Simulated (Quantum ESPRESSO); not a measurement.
# CH₄: infrared lines

CH₄, cubic, space group I4̄3m (No. 217), with a = 4.253 Å. Zone-centre modes computed with LDA in Quantum ESPRESSO (a plane-wave cutoff of 680 eV and 8 × 8 × 8 k-points), at the computed lattice constants. Each line is drawn with a width of 8 cm⁻¹, chosen for the plot; the lines are those of transverse modes, and the longitudinal ones of polar modes lie higher.

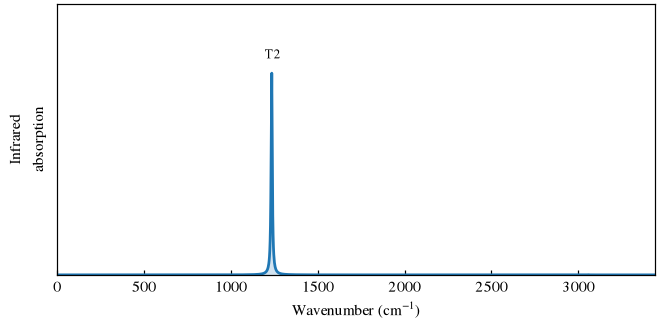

Of the 15 modes at the zone centre three are acoustic. The other 12 lie at five frequencies. Only the T2 mode at 1235.8 cm⁻¹ shows in the infrared spectrum. Away from the zone centre this structure has imaginary frequencies with LDA, so it isn't stable at this level.

```
frequency (cm⁻¹)  modes  symmetry  infrared (strongest = 100)
           207.0      3        T1                           0
          1235.8      3        T2                         100
          1434.8      2         E                           0
          2915.1      1        A1                           0
          3056.2      3        T2                         0.1
```

Whether CH₄ takes this structure at room conditions isn't tested here.

Wall times in the study that this comes from, which may hold more runs than are used here (LDA, H4C, 5 atoms, k-mesh 8×8×8, cutoff 50 Ry), on shared hosts:

| program | run | q-mesh | hardware | wall time |
| --- | --- | --- | --- | --- |
| Quantum ESPRESSO's pw.x | SCF | – | 4 MPI ranks of Arm Neoverse V2 | 2.2 s |
| Quantum ESPRESSO's ph.x | phonons by linear response | 4×4×4 | 4 MPI ranks of Arm Neoverse V2 | 13 min |
| Quantum ESPRESSO's dynmat.x | zone-centre modes, IR and Raman | – | 1 thread of Arm Neoverse V2 | 0.51 s |

Each time is that of one step. Some steps read the files of earlier runs, which need not all be listed here.

[This study's Quantum ESPRESSO runs used version 7.5.]
